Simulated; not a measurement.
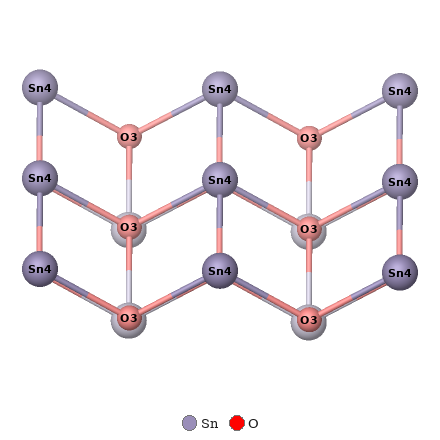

The system is Si on a two-dimensional sheet of SnO (4 atoms of substrate and one adsorbate in a 1 × 1 cell); the picture shows it without the atoms that are moved over the map. Si is moved over the surface cell; relaxed at each place: the height of the adsorbate's atoms; substrate rigid; the origin of the map has the adsorbate above Sn4. Places are given modulo a cell vector. The map is drawn in real space over the plane of the surface. The scan uses an 8 × 8 grid; 15 points were computed and 49 follow by symmetry. Energies are in meV, from the lowest grid point. The magnetic moment jumps between some neighbouring points. With one adsorbate in each 1 × 1 cell, its nearest image is 3.8 Å away, so neighbouring adsorbates interact. These are results of DFT PBE+D3(BJ), scalar-relativistic, plane waves, PAW, not measurements. Settings: cutoff 420 eV, k-mesh 7×7×1, gaussian smearing 0.05 eV, spin-polarised.

Range: position of Si5 along the first surface vector from 0.000 to 0.875; position of Si5 along the second surface vector from 0.000 to 0.875.

> What landscape does the calculation give?

The lowest grid point is at the top site over a surface Sn atom, (0/8, 0/8) of the cell vectors. The highest grid point, a fourfold hollow over a third-layer Sn atom, (4/8, 4/8) of the cell vectors, lies 242 meV above the lowest. At the lowest point the adsorbate has 1 Sn at 2.57 Å as nearest neighbours, at the highest 4 Sn at 3.22 Å. Its relaxed height above the top atom is 2.57 Å at the lowest and 1.76 Å at the highest point.

```csv
"second ↓, first →",0/8,1/8,2/8,3/8,4/8,5/8,6/8,7/8
7/8,6,15,37,69,90,69,37,15
6/8,21,37,83,137,172,137,83,37
5/8,48,69,137,208,225,208,137,69
4/8,66,90,172,225,242,225,172,90
3/8,48,69,137,208,225,208,137,69
2/8,21,37,83,137,172,137,83,37
1/8,6,15,37,69,90,69,37,15
0/8,0,6,21,48,66,48,21,6
```

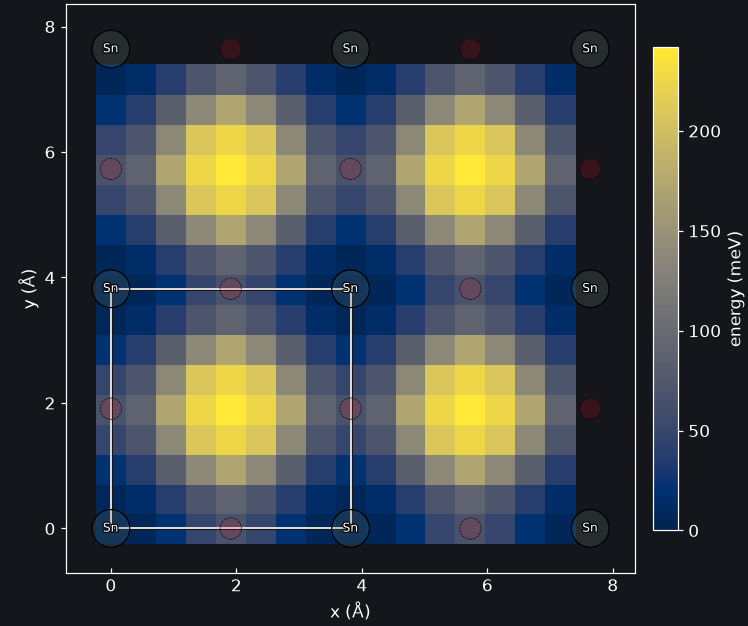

Drawn: one coloured cell a grid point, labelled circles for the atoms of the top layer and small ones for the second layer, the outline of one cell of the 2 × 2 shown.

The whole map (15 points run) took 42 min on 1 thread of Arm Neoverse V1 (shared host).

PAW datasets: the set soft_1.
